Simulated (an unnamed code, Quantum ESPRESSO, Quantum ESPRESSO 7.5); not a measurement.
**Tuning the work function of Rh(100)**

Which overlayers raise and which lower the work function of Rh(100), and does electronegativity predict it?

Program: Quantum ESPRESSO 7.5. Level of theory: plane-wave DFT, PBEsol, GBRV ultrasoft pseudopotentials (geometry by the unnamed code with PAW datasets; geometry under PBE). Results are calculated unless marked as measured.

**What experiment says.**

For Rh (clean (100) face), “Anisotropic work function of elemental crystals” (2019, arxiv:1902.07811) quotes earlier work: work function (clean (100) face) 5.3 eV.

### 1. Starting point

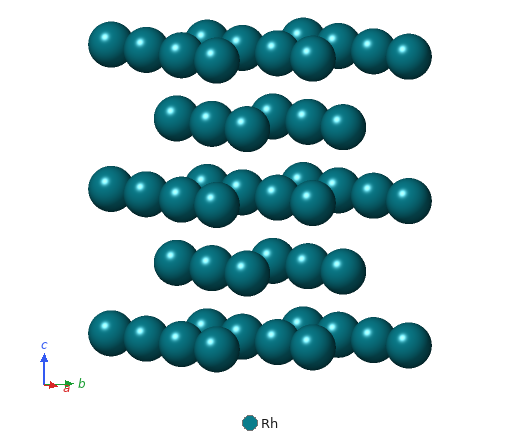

Start, viewed from the side, with the c axis up; rhodium blue. 3×2×1 cells are drawn. Some periodic images of atoms are drawn too.

The cell holds 5 atoms: 5 Rh. Its edges and angles: a = 2.687 Å, b = 2.687 Å, c = 23.600 Å, α = 90.0°, β = 90.0°, γ = 90.0°. It derives from Rh. Vacuum lies along c.

As a file:

```cif
data_structure
_symmetry_space_group_name_H-M 'P 1'
_symmetry_Int_Tables_number 1
_cell_length_a 2.6870
_cell_length_b 2.6870
_cell_length_c 23.6000
_cell_angle_alpha 90.000
_cell_angle_beta 90.000
_cell_angle_gamma 90.000
_cell_volume 170.39
loop_
_atom_site_label
_atom_site_type_symbol
_atom_site_fract_x
_atom_site_fract_y
_atom_site_fract_z
_atom_site_occupancy
Rh1 Rh 0.00000 0.00000 0.33898 1
Rh2 Rh 0.50000 0.50000 0.41949 1
Rh3 Rh 0.00000 0.00000 0.50000 1
Rh4 Rh 0.50000 0.50000 0.58051 1
Rh5 Rh 0.00000 0.00000 0.66102 1
```

This is the clean slab. Each overlayer is one atom a surface cell, set on the hollow site and held there by symmetry.

### 2. Geometry from the unnamed code, clean face

A relaxation in the unnamed code fixes the structure of this slab for the runs on it.

The input, input.yaml:

```yaml
crystal:
  lattice:
    - [2.6870057685, 0.0, 0.0]
    - [0.0, 2.6870057685, 0.0]
    - [0.0, 0.0, 23.6]
  atoms:
    - { symbol: Rh, position: [0.0, 0.0, 0.3389830508] }
    - { symbol: Rh, position: [0.5, 0.5, 0.4194915254] }
    - { symbol: Rh, position: [0.0, 0.0, 0.5] }
    - { symbol: Rh, position: [0.5, 0.5, 0.5805084746] }
    - { symbol: Rh, position: [0.0, 0.0, 0.6610169492] }
kpoints:
  mp_grid: { grid: [10, 10, 1] }
hamiltonian:
  xc: pbe
scf:
  occupations: { method: fermi_dirac, width: 0.1 }
  convergence: { dr2_threshold: 1.0e-08 }
efield:
  axis: 3
  dipole_correction: true
  ramp_position: 0.97
  ramp_width: 0.04
relax:
  f_tol: 0.01
  constraints: [{ sites: [0, 1, 2] }]
output:
  write_potential: true
  write_density: true
  volumetric_format: npy
```

Launch:

```sh
> dft run input.yaml --threads 4 --pin off --max-ram 8192MiB --backend cpu --events-out ev --progress --plain --runs-dir out
```

Numbers of over 12 decimals in the logs are rounded to 6 here.

Output:

```text
Engine: dft, aarch64-unknown-linux-gnu
Pseudopotentials: kind: paw
Pseudopotential: Rh, paw, valence charge 17, recommended cutoff 420 eV (normal), Rh.paw
Functional definition: PBE
  parameter kappa = 0.804
  parameter beta = 0.066725
  exchange = pbe_x(kappa = kappa, mu = beta*pi^2/3)
  correlation = pbe_c(beta = beta)
Crystal: 5 atoms, lattice volume = 170.392 Å³
Basis set: ecut = 420 eV, 3363 PW (Γ), exchange–correlation on 36×36×320 points (8 copies of the dense FFT grid, shifted against one another)
Bands: 51, of which v1, the nominal top of the filled ones, is band 43 counted from 1 (42 counted from 0)
Symmetry: 8 space group operations
k-points: 21 of 100
Non-local potential: Rh, projectors of the file, l = 0: 3, l = 1: 2, l = 2: 2, l = 3: 1
PAW form: soft (Blöchl's): semilocal exchange-correlation on the pseudo side does not see the compensation charge
PAW one-centre angular grid: Rh, 590 points (default); XC on 64 Gauss nodes
Initial density: superposition of atomic densities (neutral atoms: chi_scale 0, normalization atom), corrected by the library's trained network
Initial wavefunctions: pseudopotential atomic-orbital guess
Functional: x = pbe(κ = 0.804, μ = 0.219515), c = pbe(β = 0.066725)
SCF iter   1: F=—  HF=-32012.393595 eV  |F-HF|=—  |Δ(HF+E_count)|=         —  Δρ=5.28e-3  dr2=1.58e-1  ethr=1.77e-3  p=-0.000 e·Å  D=-5.82e-6 V/Å  ΔV_dip=0.00 eV  dr2_dipole=3.10e-6  V_vac-E_F(+/−)=4.75/4.75 eV  ⟨swp⟩=9.1  Hψ=5046  notcnv=0  defer=5
efield: sawtooth ramp at fractional position 0.9700 (set: `efield.ramp_position`, or a place that a band, a saddle search or an elastic batch's reference lends), width 0.0400; the density the first Hamiltonian is built on has a dipole p = -0.000 e·Å; the dipole correction subtracts the counter field D = -5.82e-6 V/Å, which shifts the + side's vacuum level by +0.00 eV against the − side's; the planar-averaged density in the ramp window peaks in size at 2.0e-5 e/Å³
preconditioner: auto → LDOS  [metal: Δε(μ)=0.017 eV  Ē_g=5.335 eV  σ=0.100 eV  W_gap=0.04  n_scr=38 (ndim 8)  ℏωp=19.1 eV  f_vac=0.538  D(μ)=7.52/eV (n_scr^D=64)  β→1.0]
SCF iter   2: F=—  HF=-32012.391638 eV  |F-HF|=—  |Δ(HF+E_count)|=   1.96e-3  Δρ=3.71e-3  dr2=2.60e-2  ethr=1.86e-4  p=-0.000 e·Å  D=-2.89e-5 V/Å  ΔV_dip=0.00 eV  dr2_dipole=6.39e-6  V_vac-E_F(+/−)=5.09/5.09 eV  ⟨swp⟩=2.1  Hψ=1677  notcnv=0  defer=9
SCF iter   3: F=—  HF=-32012.387529 eV  |F-HF|=—  |Δ(HF+E_count)|=   4.11e-3  Δρ=9.62e-4  dr2=3.61e-3  ethr=3.06e-5  p=-0.000 e·Å  D=-1.54e-6 V/Å  ΔV_dip=0.00 eV  dr2_dipole=1.78e-7  V_vac-E_F(+/−)=5.01/5.01 eV  ⟨swp⟩=2.3  Hψ=1847  notcnv=0  defer=9
SCF iter   4: F=—  HF=-32012.386976 eV  |F-HF|=—  |Δ(HF+E_count)|=   5.53e-4  Δρ=2.55e-4  dr2=1.23e-4  ethr=4.24e-6  p=-0.000 e·Å  D=-2.83e-6 V/Å  ΔV_dip=0.00 eV  dr2_dipole=1.75e-9  V_vac-E_F(+/−)=5.04/5.04 eV  ⟨swp⟩=2.2  Hψ=1541  notcnv=0  defer=9
SCF iter   5: F=—  HF=-32012.386978 eV  |F-HF|=—  |Δ(HF+E_count)|=   1.82e-6  Δρ=6.59e-5  dr2=2.28e-5  ethr=1.45e-7  p=-0.000 e·Å  D=-4.44e-6 V/Å  ΔV_dip=0.00 eV  dr2_dipole=3.50e-8  V_vac-E_F(+/−)=5.05/5.05 eV  ⟨swp⟩=2.3  Hψ=1721  notcnv=0  defer=9
SCF iter   6: F=—  HF=-32012.386688 eV  |F-HF|=—  |Δ(HF+E_count)|=   2.90e-4  Δρ=2.92e-5  dr2=2.37e-6  ethr=2.69e-8  p=-0.000 e·Å  D=-4.09e-6 V/Å  ΔV_dip=0.00 eV  dr2_dipole=2.55e-8  V_vac-E_F(+/−)=5.06/5.06 eV  ⟨swp⟩=2.0  Hψ=1521  notcnv=0  defer=9
SCF iter   7: F=—  HF=-32012.386677 eV  |F-HF|=—  |Δ(HF+E_count)|=   1.02e-5  Δρ=1.17e-5  dr2=2.43e-7  ethr=2.79e-9  p=-0.000 e·Å  D=-3.23e-6 V/Å  ΔV_dip=0.00 eV  dr2_dipole=4.44e-9  V_vac-E_F(+/−)=5.06/5.06 eV  ⟨swp⟩=2.4  Hψ=1768  notcnv=0  defer=9
SCF iter   8: F=—  HF=-32012.386678 eV  |F-HF|=—  |Δ(HF+E_count)|=   6.88e-7  Δρ=4.28e-6  dr2=3.02e-8  ethr=2.86e-10  p=-0.000 e·Å  D=-2.64e-6 V/Å  ΔV_dip=0.00 eV  dr2_dipole=4.88e-10  V_vac-E_F(+/−)=5.06/5.06 eV  ⟨swp⟩=2.5  Hψ=1681  notcnv=0  defer=9
SCF iter   9: F=-32012.386678 eV  HF=-32012.386678 eV  |F-HF|=1.06e-8  |Δ(HF+E_count)|=   6.23e-8  Δρ=1.30e-6  dr2=2.51e-9  ethr=1.18e-11  p=-0.000 e·Å  D=-2.38e-6 V/Å  ΔV_dip=0.00 eV  dr2_dipole=3.62e-12  V_vac-E_F(+/−)=5.06/5.06 eV  ⟨swp⟩=10.1  Hψ=7872  notcnv=0
SCF 1 converged in 9 iterations: F = -32012.386678 eV  dr2 = 2.51e-9
  greatest PAW one-centre occupation: 1.000 electrons in one spin orbital (limit 2), on the Rh atom at site 2 (counted from 0), in its partial waves of l = 0
relax step   1: F+E_penalty+E_count = -32012.38667826 eV  Δ(F+E_penalty+E_count) = +0.000e0 eV  max|allowed force component| = 6.414e-1 eV/Å  Δτ_max = 0.0000 Å  (9 SCF iters, accepted)
Initial density: handed on by an earlier stage of this run
Initial wavefunctions: those handed on with the density
iter 1 solved again at ethr=2.52e-5 eV; its pass at ethr=3.10e-3 eV (dr2=2.14e-2 eV) is discarded
SCF iter   1: F=—  HF=-32012.404648 eV  |F-HF|=—  |Δ(HF+E_count)|=         —  Δρ=4.43e-3  dr2=1.90e-2  ethr=2.52e-5  p=-0.000 e·Å  D=-4.59e-6 V/Å  ΔV_dip=0.00 eV  dr2_dipole=1.24e-3  V_vac-E_F(+/−)=5.06/5.06 eV  ⟨swp⟩=2.1  Hψ=3759  notcnv=0  defer=9
efield: sawtooth ramp at fractional position 0.9700 (set: `efield.ramp_position`, or a place that a band, a saddle search or an elastic batch's reference lends), width 0.0400; the density the first Hamiltonian is built on has a dipole p = -0.000 e·Å; the dipole correction subtracts the counter field D = -4.59e-6 V/Å, which shifts the + side's vacuum level by +0.00 eV against the − side's; the planar-averaged density in the ramp window peaks in size at 1.1e-5 e/Å³
preconditioner: auto → LDOS  [metal: Δε(μ)=0.007 eV  Ē_g=5.357 eV  σ=0.100 eV  W_gap=0.02  n_scr=38 (ndim 8)  ℏωp=19.1 eV  f_vac=0.538  D(μ)=7.41/eV (n_scr^D=64)  β→1.0]
SCF iter   2: F=—  HF=-32012.404031 eV  |F-HF|=—  |Δ(HF+E_count)|=   6.17e-4  Δρ=1.53e-3  dr2=6.73e-3  ethr=2.24e-5  p=-0.000 e·Å  D=-3.51e-4 V/Å  ΔV_dip=0.01 eV  dr2_dipole=2.12e-3  V_vac-E_F(+/−)=5.06/5.06 eV  ⟨swp⟩=2.0  Hψ=1796  notcnv=0  defer=9
SCF iter   3: F=—  HF=-32012.403264 eV  |F-HF|=—  |Δ(HF+E_count)|=   7.67e-4  Δρ=5.37e-4  dr2=6.05e-4  ethr=7.91e-6  p=-0.001 e·Å  D=-1.13e-3 V/Å  ΔV_dip=0.03 eV  dr2_dipole=1.71e-5  V_vac-E_F(+/−)=5.08/5.06 eV  ⟨swp⟩=2.0  Hψ=1528  notcnv=0  defer=9
SCF iter   4: F=—  HF=-32012.403175 eV  |F-HF|=—  |Δ(HF+E_count)|=   8.87e-5  Δρ=2.15e-4  dr2=1.92e-4  ethr=7.11e-7  p=-0.001 e·Å  D=-1.09e-3 V/Å  ΔV_dip=0.03 eV  dr2_dipole=1.70e-5  V_vac-E_F(+/−)=5.08/5.05 eV  ⟨swp⟩=2.9  Hψ=2152  notcnv=0  defer=9
SCF iter   5: F=—  HF=-32012.403147 eV  |F-HF|=—  |Δ(HF+E_count)|=   2.83e-5  Δρ=9.82e-5  dr2=3.97e-5  ethr=2.26e-7  p=-0.001 e·Å  D=-1.20e-3 V/Å  ΔV_dip=0.03 eV  dr2_dipole=6.08e-6  V_vac-E_F(+/−)=5.08/5.05 eV  ⟨swp⟩=2.0  Hψ=1378  notcnv=0  defer=9
SCF iter   6: F=—  HF=-32012.402849 eV  |F-HF|=—  |Δ(HF+E_count)|=   2.98e-4  Δρ=2.29e-5  dr2=1.39e-6  ethr=4.67e-8  p=-0.001 e·Å  D=-1.30e-3 V/Å  ΔV_dip=0.03 eV  dr2_dipole=1.01e-8  V_vac-E_F(+/−)=5.08/5.05 eV  ⟨swp⟩=2.2  Hψ=1568  notcnv=0  defer=9
SCF iter   7: F=—  HF=-32012.402850 eV  |F-HF|=—  |Δ(HF+E_count)|=   1.29e-6  Δρ=8.51e-6  dr2=2.36e-7  ethr=1.64e-9  p=-0.001 e·Å  D=-1.31e-3 V/Å  ΔV_dip=0.03 eV  dr2_dipole=9.89e-9  V_vac-E_F(+/−)=5.09/5.05 eV  ⟨swp⟩=2.1  Hψ=1677  notcnv=0  defer=9
SCF iter   8: F=—  HF=-32012.402850 eV  |F-HF|=—  |Δ(HF+E_count)|=   1.35e-7  Δρ=5.52e-6  dr2=6.09e-8  ethr=2.77e-10  p=-0.001 e·Å  D=-1.33e-3 V/Å  ΔV_dip=0.03 eV  dr2_dipole=1.29e-9  V_vac-E_F(+/−)=5.09/5.05 eV  ⟨swp⟩=2.9  Hψ=1930  notcnv=0  defer=9
SCF iter   9: F=-32012.402850 eV  HF=-32012.402850 eV  |F-HF|=2.97e-9  |Δ(HF+E_count)|=   1.90e-9  Δρ=1.94e-6  dr2=6.77e-9  ethr=1.18e-11  p=-0.001 e·Å  D=-1.33e-3 V/Å  ΔV_dip=0.03 eV  dr2_dipole=3.08e-11  V_vac-E_F(+/−)=5.09/5.05 eV  ⟨swp⟩=8.4  Hψ=8192  notcnv=0
SCF 2 converged in 9 iterations: F = -32012.402850 eV  dr2 = 6.77e-9
  greatest PAW one-centre occupation: 1.000 electrons in one spin orbital (limit 2), on the Rh atom at site 3 (counted from 0), in its partial waves of l = 0
relax step   2: F+E_penalty+E_count = -32012.40285019 eV  Δ(F+E_penalty+E_count) = -1.617e-2 eV  max|allowed force component| = 1.174e-1 eV/Å  Δτ_max = 0.0632 Å  (9 SCF iters, accepted)
SCF iter   1: F=—  HF=-32012.403764 eV  |F-HF|=—  |Δ(HF+E_count)|=         —  Δρ=7.47e-4  dr2=5.35e-4  ethr=6.27e-6  p=-0.001 e·Å  D=-1.33e-3 V/Å  ΔV_dip=0.03 eV  dr2_dipole=4.97e-7  V_vac-E_F(+/−)=5.09/5.05 eV  ⟨swp⟩=2.8  Hψ=2146  notcnv=0  defer=9
efield: sawtooth ramp at fractional position 0.9700 (set: `efield.ramp_position`, or a place that a band, a saddle search or an elastic batch's reference lends), width 0.0400; the density the first Hamiltonian is built on has a dipole p = -0.001 e·Å; the dipole correction subtracts the counter field D = -1.33e-3 V/Å, which shifts the + side's vacuum level by +0.03 eV against the − side's; the planar-averaged density in the ramp window peaks in size at 1.4e-5 e/Å³
preconditioner: auto → LDOS  [metal: Δε(μ)=0.007 eV  Ē_g=5.364 eV  σ=0.100 eV  W_gap=0.02  n_scr=38 (ndim 8)  ℏωp=19.1 eV  f_vac=0.538  D(μ)=7.47/eV (n_scr^D=64)  β→1.0]
SCF iter   2: F=—  HF=-32012.403737 eV  |F-HF|=—  |Δ(HF+E_count)|=   2.66e-5  Δρ=2.78e-4  dr2=2.38e-4  ethr=6.29e-7  p=-0.001 e·Å  D=-1.26e-3 V/Å  ΔV_dip=0.03 eV  dr2_dipole=7.95e-5  V_vac-E_F(+/−)=5.08/5.06 eV  ⟨swp⟩=2.0  Hψ=1983  notcnv=0  defer=9
SCF iter   3: F=—  HF=-32012.403715 eV  |F-HF|=—  |Δ(HF+E_count)|=   2.23e-5  Δρ=9.27e-5  dr2=1.92e-5  ethr=2.79e-7  p=-0.001 e·Å  D=-1.12e-3 V/Å  ΔV_dip=0.03 eV  dr2_dipole=7.39e-7  V_vac-E_F(+/−)=5.08/5.05 eV  ⟨swp⟩=2.0  Hψ=1526  notcnv=0  defer=9
SCF iter   4: F=—  HF=-32012.403412 eV  |F-HF|=—  |Δ(HF+E_count)|=   3.03e-4  Δρ=4.26e-5  dr2=7.05e-6  ethr=2.26e-8  p=-0.001 e·Å  D=-1.13e-3 V/Å  ΔV_dip=0.03 eV  dr2_dipole=4.49e-7  V_vac-E_F(+/−)=5.08/5.06 eV  ⟨swp⟩=3.0  Hψ=2123  notcnv=0  defer=9
SCF iter   5: F=—  HF=-32012.403410 eV  |F-HF|=—  |Δ(HF+E_count)|=   2.00e-6  Δρ=1.85e-5  dr2=1.43e-6  ethr=8.30e-9  p=-0.001 e·Å  D=-1.12e-3 V/Å  ΔV_dip=0.03 eV  dr2_dipole=1.76e-7  V_vac-E_F(+/−)=5.08/5.06 eV  ⟨swp⟩=2.0  Hψ=1376  notcnv=0  defer=9
SCF iter   6: F=—  HF=-32012.403410 eV  |F-HF|=—  |Δ(HF+E_count)|=   4.23e-8  Δρ=3.97e-6  dr2=5.18e-8  ethr=1.68e-9  p=-0.001 e·Å  D=-1.10e-3 V/Å  ΔV_dip=0.03 eV  dr2_dipole=1.24e-10  V_vac-E_F(+/−)=5.08/5.06 eV  ⟨swp⟩=2.0  Hψ=1610  notcnv=0  defer=9
SCF iter   7: F=-32012.403410 eV  HF=-32012.403410 eV  |F-HF|=3.65e-9  |Δ(HF+E_count)|=   1.12e-8  Δρ=1.51e-6  dr2=8.93e-9  ethr=1.18e-11  p=-0.001 e·Å  D=-1.10e-3 V/Å  ΔV_dip=0.03 eV  dr2_dipole=5.24e-10  V_vac-E_F(+/−)=5.08/5.06 eV  ⟨swp⟩=10.6  Hψ=8238  notcnv=0
SCF 3 converged in 7 iterations: F = -32012.403410 eV  dr2 = 8.93e-9
relax step   3: F+E_penalty+E_count = -32012.40341024 eV  Δ(F+E_penalty+E_count) = -5.600e-4 eV  max|allowed force component| = 1.569e-3 eV/Å  Δτ_max = 0.0105 Å  (7 SCF iters, accepted)
NSCF: frozen V_eff on 21 k-points
the band table was solved once a step of the walk had ended and its energy, with any forces and stress, was formed, with the checks that follow a solve (5287 applications of the Hamiltonian). They found nothing against the state; the energy, forces and stress were not computed again (output.eigenvalues in the input reference)
WARN: The input density's exchange-correlation potential varies sharply where the density is thin. Do not read a vacuum level from v_tot or v_xc, or from such a field of the output density. On a cell that repeats whose density bears no net charge and no dipole along the vacuum's axis use v_es (v_loc + v_h of the components); under efield.dipole_correction with no amplitude use v_es + v_field, which holds any external [...]
SCF converged after 7 iterations
Free energy (F): -32012.403410 eV
Harris-Foulkes:  -32012.403410 eV  (|F-HF|=3.65e-9)
Internal energy: -32012.147596 eV  (E = F + TS)
E sigma→0 (E₀):  -32012.275503 eV
Entropy (-TS):   -0.255814 eV (-51.163 meV/atom)
Fermi energy:    6.017993 eV
Dipole field:    D = -0.001134 V/Å  (p = -0.001068 e·Å, saw-weighted, corrected)
Work function:   Φ+ = 5.0816 eV   Φ− = 5.0548 eV
Levels:          The Fermi level and band energies are counted from a zero that moves with the ramp; work functions are not
--- Per-component energies (eV) ---
  E_band       = -1793.277204
  E_kinetic    = 2862.886433
  E_local      = -136618.429164  (includes V_loc(G=0)·N_el)
  E_nonlocal   = 1777.425849
  E_hartree    = 66465.300259
  E_xc         = -1105.853876
  E_vxc        = -1387.751883  (∫ρ·V_xc dr)
  E_paw        = -17936.167562  (= ΣΔE_a)
  E_vpaw       = -1358.017516  (= ΣTr[D̂ρ^β])
  E_aug_tail   = 0.004284  (compensation charges beyond the density's cutoff)
  E_efield     = 0.000001  (sawtooth field / dipole correction)
  E_vefield    = 0.023787  (∫n·V_field dr)
  E_ewald      = 52542.686180
  E_smearing   = -0.255814  (= −TS)
  E_closure    = 0.000000  (closes the sum)
  Σ components = -32012.403410   (vs F -32012.403410, Δ=0.00e0)
--- Forces (eV/Å), atoms counted from 1 ---
  atom   1  Rh     0.00000000     0.00000000     0.31699790
  atom   2  Rh    -0.00000000     0.00000000    -0.56688364
  atom   3  Rh     0.00000000     0.00000000     0.24813098
  atom   4  Rh     0.00000000     0.00000000     0.00021412
  atom   5  Rh     0.00000000     0.00000000     0.00156934
  max |Σ_I F_I| component: 2.87e-5 eV/Å
--- Band table (eV; the first three rows and the last of 21) ---
  k-point 0: bands = [... 39 lower, 5.2083, 5.4897, 5.5284, 6.0629, 6.1728, 6.1728, 6.5328, 6.6393, ... 4 higher]
  k-point 1: bands = [... 39 lower, 5.1085, 5.5880, 5.6060, 5.6851, 5.8173, 6.3387, 6.3811, 6.4412, ... 4 higher]
  k-point 2: bands = [... 39 lower, 5.0902, 5.1225, 5.2803, 5.5094, 5.6919, 6.0420, 6.2596, 6.6797, ... 4 higher]
  k-point 20: bands = [... 39 lower, 6.4220, 7.0095, 7.0215, 7.0454, 7.4957, 7.5590, 10.3409, 10.3409, ... 4 higher]
--- Relaxed structure (3 steps of the walk, 3 accepted, 0 SCFs on fresh bases) ---
  F+E_penalty+E_count = -32012.40341024 eV   max|allowed force component| = 1.569e-3 eV/Å
  atoms:
    - { symbol: Rh, position: [0.0, 0.0, 0.3389830508] }
    - { symbol: Rh, position: [0.5, 0.5, 0.4194915254] }
    - { symbol: Rh, position: [0.0, 0.0, 0.5] }
    - { symbol: Rh, position: [0.5, 0.5, 0.582745] }
    - { symbol: Rh, position: [0, 0.0, 0.661076] }
```

Wall time 16 s (4 threads of Arm Neoverse V1, shared host); peak memory 0.53 GiB.

Relaxation path:

| step | energy less that of the first step (eV) | largest force component (eV/Å) |
| --- | --- | --- |
| 1 | 0.0000 | 0.6414 |
| 2 | -0.0162 | 0.1174 |
| 3 | -0.0167 | 0.0016 |

Forces are held to the 8 operations that the run works with; a distortion that breaks them can't arise in this run.

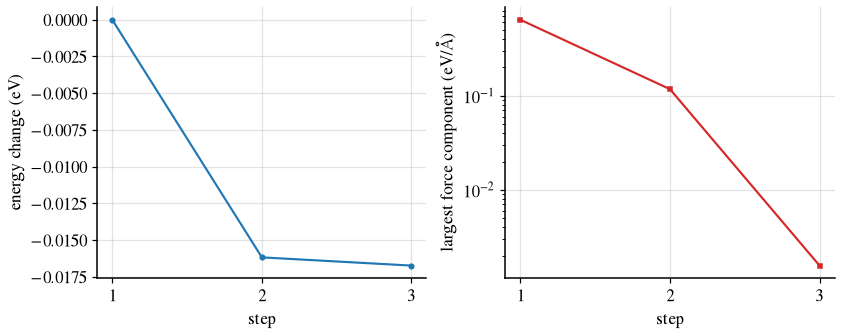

Energy and largest force along the relaxation.

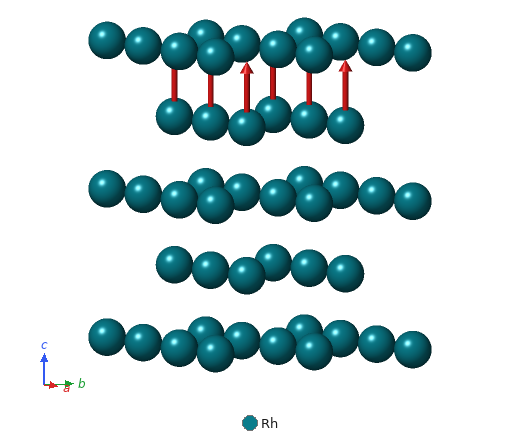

Displacements in the relaxation, exaggerated; the longest in the cell stands for 0.05 Å. 3×2×1 cells are drawn. Some periodic images of atoms are drawn too.

The atoms that moved most (Å):

| atom | dx | dy | dz | length |
| --- | --- | --- | --- | --- |
| Rh4 | 0.000 | 0.000 | 0.053 | 0.053 |

The relaxed structure:

```xyz
5
Lattice="2.6870 0.0000 0.0000 0.0000 2.6870 0.0000 0.0000 0.0000 23.6000" Properties=species:S:1:pos:R:3
Rh    0.0000    0.0000    8.0000
Rh    1.3435    1.3435    9.9000
Rh    0.0000    0.0000   11.8000
Rh    1.3435    1.3435   13.7528
Rh    0.0000    0.0000   15.6014
```

The relaxation lowers the energy by 3 meV an atom. Held were the atoms numbered 1, 2 and 3; the forces quoted are those on the free ones.

This step gave:

| Item | Value |
| --- | --- |
| free energy | -32012.4034 eV |
| energy at zero smearing | -32012.2755 eV |
| smearing term TS | 0.2558 eV |
| Fermi energy | 6.018 eV |
| symmetry operations | 8 |
| work function of the upper face | 5.082 eV |
| work function of the lower face | 5.055 eV |
| dipole along the normal | -0.001068 e·Å |

(Continued in part 2 of 9.)

[Logs are printed without paths, hosts, clocks, repeated set-up lines and the standing remarks that a program may print on its own settings, such as how far it seeks lower states.]

[Hosts, paths, dates, database ids (printed as entryN), source tags and the programs' standing remarks are cut or masked in the printed files.]

[Maps of the electrostatic potential energy from the unnamed code leave out the sawtooth potential of an applied field or a dipole correction, so their vacuum need not be flat; planar profiles and work functions include it.]
